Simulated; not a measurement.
# BaO (Fm-3m): phonons and vibrational spectra, part 3 of 3

Task: relax BaO (Fm-3m), then find its harmonic phonons.

DFT LDA, scalar-relativistic, plane waves, PAW.

So far, highest frequency on the path or at a solved wavevector (cm⁻¹): step 5 (phonons on a q mesh) 405. The relaxed cell has a = 5.434 Å (conventional setting).

The database entry behind the starting cell differs from later determinations by our own check (about 0.7 % short), so it need not match the best structure at ambient conditions.

## 6. Finite displacements in a supercell

Finite displacements in a 2×2×2 supercell give force constants from forces alone. They are exact at the wavevectors that the supercell holds, where they check the linear-response result.

The input, input.yaml:

```yaml
crystal:
  lattice:
    - [0.0, 2.7170090071, 2.7170090071]
    - [2.7170090071, 0.0, 2.7170090071]
    - [2.7170090071, 2.7170090071, 0.0]
  atoms:
    - { symbol: Ba, position: [0.0, 0.0, 0.0] }
    - { symbol: O, position: [0.5, 0.5, 0.5] }
kpoints:
  mp_grid: { grid: [8, 8, 8] }
hamiltonian:
  xc: lda
scf:
  occupations: { method: fixed }
output:
  eigenvalues: true
phonons:
  method: fd
  supercell: [2, 2, 2]
  temperatures: { t_max: 1000, t_step: 50 }
  qpath:
    path:
      - [[0.0, 0.0, 0.0], [0.5, 0.0, 0.5], [0.625, 0.25, 0.625]]
      - [[0.375, 0.375, 0.75], [0.0, 0.0, 0.0], [0.5, 0.5, 0.5], [0.5, 0.25, 0.75], [0.5, 0.0, 0.5]]
    npoints: 10
  non_analytic_term:
    high_frequency_dielectric_tensor: [[4.2809, 0.0, 0.0], [0.0, 4.2809, 0.0], [0.0, 0.0, 4.2809]]
    born_effective_charges:
      - { species: Ba, tensor: [[2.7982, 0.0, 0.0], [0.0, 2.7982, 0.0], [0.0, 0.0, 2.7982]] }
      - { species: O, tensor: [[-2.7982, 0.0, 0.0], [0.0, -2.7982, 0.0], [0.0, 0.0, -2.7982]] }
    source: "zone-centre run at this cell"
```

Command:

```bash
> dft run input.yaml --threads 4 --pin off --max-ram 7168MiB --backend cpu --events-out ev --progress --plain --runs-dir out
```

Numbers of over 12 decimals in the logs are rounded to 6 here.

Log:

```text
[...]
Crystal: 16 atoms, lattice volume = 320.917 Å³
Basis set: ecut = 420 eV, 6231 PW (Γ)
Bands: 80, of which v1, the nominal top of the filled ones, is band 64 counted from 1 (63 counted from 0)
Symmetry: 384 space group operations
k-points: 8 of 64
[...]
SCF iter   1: F=—  HF=-50700.812636 eV  |F-HF|=—  |Δ(HF+E_count)|=         —  Δρ=2.07e-8  dr2=1.30e-12  ethr=1.00e-12  ⟨swp⟩=3.0  Hψ=1606  notcnv=0
[...]
SCF iter   2: F=-50700.812636 eV  HF=-50700.812636 eV  |F-HF|=2.18e-11  |Δ(HF+E_count)|=  7.28e-12  Δρ=1.18e-8  dr2=2.73e-13  ethr=1.00e-12  ⟨swp⟩=3.0  Hψ=1633  notcnv=0
SCF 1 converged in 2 iterations: F = -50700.812636 eV  dr2 = 2.73e-13
[...]
Symmetry: 8 space group operations
k-points: 13 of 64 (time reversal used)
[...]
SCF iter   9: F=-50700.812620 eV  HF=-50700.812620 eV  |F-HF|=7.28e-12  |Δ(HF+E_count)|=    0.00e0  Δρ=8.56e-9  dr2=2.16e-13  ethr=1.00e-12  ⟨swp⟩=5.0  Hψ=4377  notcnv=0
SCF 2 converged in 9 iterations: F = -50700.812620 eV  dr2 = 2.16e-13
[...]
SCF iter   8: F=-50700.812627 eV  HF=-50700.812627 eV  |F-HF|=7.28e-12  |Δ(HF+E_count)|=  7.28e-12  Δρ=1.66e-8  dr2=6.16e-13  ethr=1.00e-12  ⟨swp⟩=4.8  Hψ=4666  notcnv=0
SCF 3 converged in 8 iterations: F = -50700.812627 eV  dr2 = 6.16e-13
[...]
SCF converged after 2 iterations
Free energy (F): -50700.812636 eV
[...]
Internal energy: -50700.812636 eV  (E = F + TS)
E sigma→0 (E₀):  -50700.812636 eV
Fermi energy:    9.014995 eV
[...]
--- Band table (eV; the first three rows and the last of 8) ---
  k-point 0: bands = [... 60 lower, 8.6861, 9.0150, 9.0150, 9.0150, 10.6996, 10.6996, 10.6996, 12.6120, ... 12 higher]
  k-point 1: bands = [... 60 lower, 8.4752, 8.7646, 8.7646, 8.7646, 11.1701, 11.1701, 11.1701, 13.2287, ... 12 higher]
  k-point 2: bands = [... 60 lower, 8.1232, 8.1232, 8.1232, 8.1232, 12.3943, 12.3943, 12.3943, 12.3943, ... 12 higher]
  k-point 7: bands = [... 60 lower, 8.6570, 8.6570, 8.6570, 8.6570, 12.3660, 12.3660, 12.3660, 12.3660, ... 12 higher]
--- Phonons: 2 displaced members + reference (amplitude 0.0025 Å, Σ member SCF iterations 17) ---
  symmetry images taken by strict's conditions (phonons.symmetry_images: auto; settled by no image being taken that strict refuses); asymmetry of the core-correction force 7.4e-14 eV/Å at the most on a site, 5.5e-13 eV/Å summed over every site of the supercell
  ASR residual: 1.219e-4 → 0.000e0 eV/Å²; symmetrization residual: 2.200e-5 eV/Å²
  largest component of a force at the reference: 1.2e-28 eV/Å
  ASR residual per site (eV/Å²): 1.19e-5 1.22e-4
  Γ frequencies (cm⁻¹): 0.00 0.00 0.00 85.95 85.95 85.95
[...]
```

Wall time 21 s (4 threads of Arm Neoverse V1, shared host); peak memory 0.9 GiB.

Numbers from this step:

* atoms in the supercell: 16
* sum-rule residual before enforcement: 1.22e-4 eV/Å²
* highest optical mode at the zone centre (no LO-TO term): 85.95 cm⁻¹
* lowest optical zone-centre mode: 85.95 cm⁻¹

Interpolated from a 2×2×2 supercell, rough between the solved points, with the LO-TO term (at Γ the limit along the path; where Γ stands inside the path, tables give the limit on arrival). The phonon branches at the labelled points (cm⁻¹):

```
    point  branch 1  branch 2  branch 3  branch 4  branch 5  branch 6
        Γ         0         0         0        86        86       405
        X        72        72       118       118       132       155
        U        71       114       127       149       189       223
jump to K        71       114       127       149       189       223
        Γ         0         0         0        86        86       405
        L        62        62       162       222       222       390
        W        93       115       115       182       182       194
        X        72        72       118       118       132       155
```

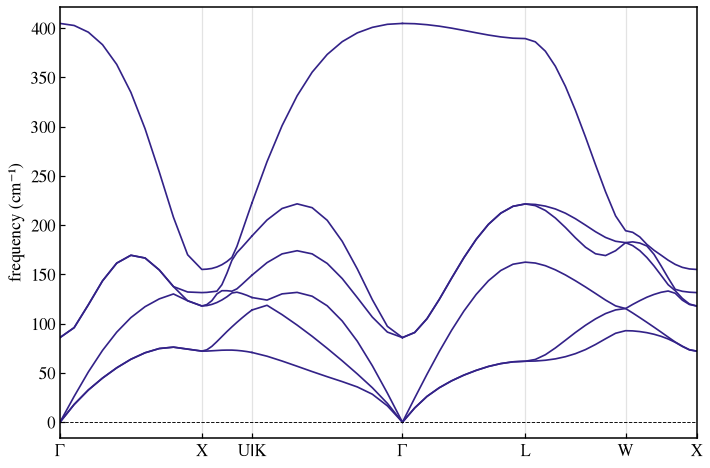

Phonon branches along the path.

The phonon density of states has structure finer than the step of the table below, so its rows give means over 25 cm⁻¹, whole bins alone (the curve runs from 2.5 to 408 cm⁻¹). Peaks (cm⁻¹: height): 72.5: 0.0510, 132.5: 0.0603, 167.5: 0.0426.

Tetrahedra on a 20×20×20 mesh, mean over bins of 5 cm-1. Interpolated from a 2×2×2 supercell, rough between the solved points. Table of phonon density of states by wavenumber; means over each step:

```
wavenumber (cm⁻¹)  phonon density of states (1/cm⁻¹/cell)
               25                                 0.00175
               50                                  0.0187
               75                                  0.0431
              100                                  0.0207
              125                                  0.0300
              150                                  0.0244
              175                                  0.0326
              200                                  0.0252
              225                                 0.00977
              250                                 0.00342
              275                                 0.00397
              300                                 0.00454
              325                                 0.00520
              350                                 0.00604
              375                                 0.00724
```

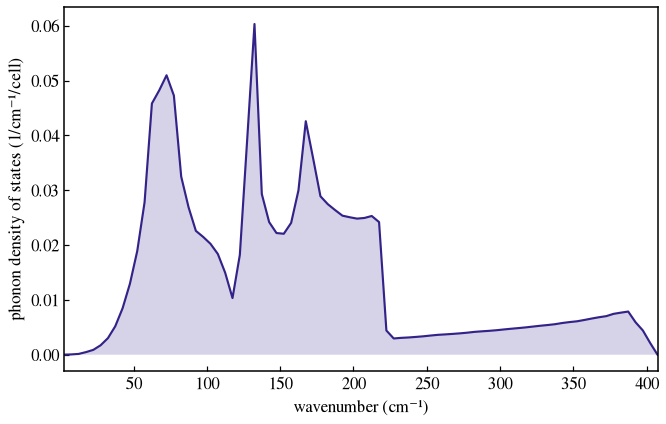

Phonon density of states against wavenumber.

At Γ the two methods differ by at most 0.0 cm⁻¹.

## 7. What came out

```yaml
space_group_after_relaxation_within_0p01_a: Fm-3m
volume_per_atom: 20.1 Å³
gap_on_the_k_mesh: 1.68 eV
highest_optical_mode_at_the_zone_centre_no_lo_to_term: 85.9 cm⁻¹
top_of_the_zone_centre_spectrum_with_the_field: 405 cm⁻¹
lowest_optical_zone_centre_mode: 85.9 cm⁻¹
mean_high_frequency_dielectric_constant: 4.28
mean_static_dielectric_constant: 95.0
largest_born_charge_third_of_the_trace: 2.80 e
lowest_mode_on_the_q_mesh_acoustic_modes_at_gamma_apart: 47.0 cm⁻¹
highest_frequency_on_the_path_or_at_a_solved_wavevector: 405 cm⁻¹
zero_point_energy_per_atom: 29.4 meV
heat_capacity_at_300_k: 23.5 J/(mol atoms K)
vibrational_entropy_at_300_k: 36.4 J/(mol atoms K)
debye_temperature_second_moment: 337 K
imaginary_modes_on_the_4x4x4_q_mesh: none
```

The structure is a minimum as far as tested: no mode is imaginary at the 8 irreducible wavevectors of the 4×4×4 mesh, and the softest away from the acoustic zeros lies at 47 cm⁻¹. Without the field, the optical modes at Γ form one degenerate level at 86 cm⁻¹. The highest mode in this list at Γ, 85.9 cm⁻¹, is mostly motion of O (90 % of the kinetic energy). With the macroscopic field of the longitudinal modes the top of the zone-centre spectrum lies at 405 cm⁻¹, against 86 cm⁻¹ without it. Lattice motion raises the mean dielectric constant from 4.281 to 95.04. The strongest infrared line is at 86 cm⁻¹. Finite displacements and linear response differ by 0.0 cm⁻¹ in the highest zone-centre mode. Spin-orbit coupling is left out, which can matter for the heavy elements here. These are harmonic frequencies at zero temperature: anharmonic shifts, linewidths and thermal expansion are left out.

[Logs are printed without paths, hosts, clocks, repeated set-up lines and the standing remarks that a program may print on its own settings, such as how far it seeks lower states.]

[Hosts, paths, dates, database ids (printed as entryN), source tags and the programs' standing remarks are cut or masked in the printed files.]
